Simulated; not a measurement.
# How Ta reflects light

Ta (space group Im3̄m, No. 229), with a = 3.303 Å. The response was computed with PBE, from independent transitions between the bands, on a mesh of 14 × 14 × 14 k-points. The carriers enter as a Drude term with a damping of 0.05 eV, which is set by hand.

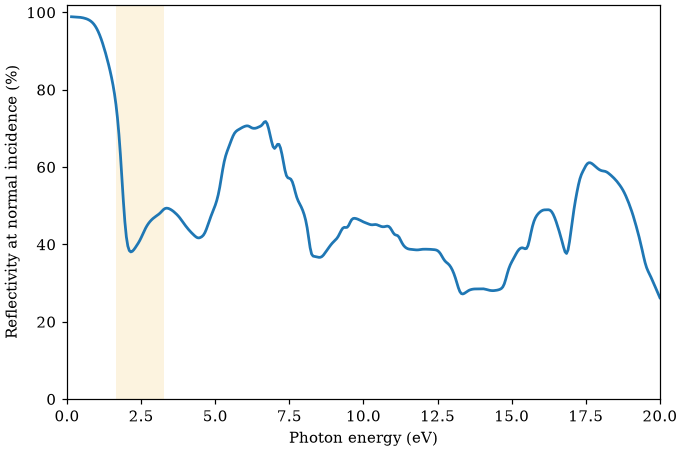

At 0.5 eV the metal reflects 99 % of the light. Within the visible range (shaded) the value runs between 38 and 76 %. Reflectivity falls under one half at 1.9 eV. The carriers alone would have a plasma energy of 8.8 eV; transitions between bands shape the curve as well.

Local fields are left out. Spin–orbit coupling, sizeable for Ta, isn't included.

Measured cost: 4.6 s on 4 threads of Arm Neoverse V2, shared host (SCF and optical response, PBE, Ta, 1 atom, k-mesh 12×12×12, cutoff 420 eV, dense mesh 14×14×14).
